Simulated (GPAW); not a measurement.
Two runs on YN (P6_3/mmc).

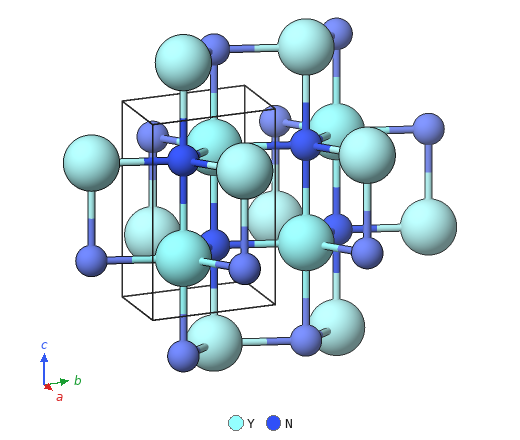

The structure (yttrium teal, nitrogen blue). 1×2×1 cells are drawn. Some periodic images of atoms are drawn too.

It takes space group P6_3/mmc (No. 194, hexagonal). The conventional cell has a = 4.040 Å, b = 4.040 Å, c = 4.930 Å, α = 90.00°, β = 90.00°, γ = 120.00°. Y has 5 N at 2.33 to 2.46 Å nearest. Nearest to N lie 5 Y at 2.33 to 2.46 Å. Farther neighbours and most contacts between anions are not listed.

```xyz
4
Lattice="4.0399 0.0000 0.0000 -2.0199 3.4986 0.0000 0.0000 0.0000 4.9298" Properties=species:S:1:pos:R:3 pbc="T T T"
Y     0.0000    2.3324    3.6974
Y     2.0199    1.1662    1.2325
N     0.0000    2.3324    1.2325
N     2.0199    1.1662    3.6974
```

The cell and positions are those that the Materials Project relaxed with its own functionals (PBE, PBE+U or r2SCAN), kept fixed. This is not the form that YN usually takes at ambient conditions.

The first (GPAW, G0W0 on LDA, PAW, 3×3×4 mesh, 108 bands, screening to 78 eV, Godby-Needs plasmon pole) moved the gap on the mesh from 0.65 eV to 1.34 eV.

Q: What gap does the second give (GPAW, G0W0 on LDA, PAW, 3×3×4 mesh, 108 bands, screening to 78 eV, full frequency, Hilbert transform)?

1.34 eV, that is +0.001 eV from the first. These two treatments agree here; that need not hold for other pole counts or grids.

These stock PAW sets were not made for GW.

In the G0W0 run levels were corrected at 2 k points alone, so a gap called «on the mesh» is the least over those, and an edge elsewhere would be missed.

Measured cost of this study's runs, whether or not they are used above (GPAW, LDA, YN, 4 atoms, cutoff 600 eV), all on 4 MPI ranks of Arm Neoverse V2, shared host:

| run | k-mesh | bands | screening cutoff | frequencies | wall time |
| --- | --- | --- | --- | --- | --- |
| SCF | 6×6×6 | – | – | – | 13 s |
| states at fixed density | 3×3×4 | 244 | – | – | 36 s |
| G0W0 | 3×3×4 | 108 | 78 eV | plasmon pole | 25 s |
| G0W0 | 3×3×4 | 108 | 78 eV | full frequency | 41 s |

Each time is that of one step. Some steps read the files of earlier runs, which need not all be listed here.

[Paths, hosts, dates, memory and timing lines, banners, echoed tables and standing remarks are left out of the program output.]

[Logs are printed without paths, hosts, clocks, repeated set-up lines and the standing remarks that a program may print on its own settings, such as how far it seeks lower states.]

[Runs of the session that timed out or met a known fault of the program may be left out.]

[Hosts, paths, dates, database ids (printed as entryN), source tags and the programs' standing remarks are cut or masked in the printed files.]
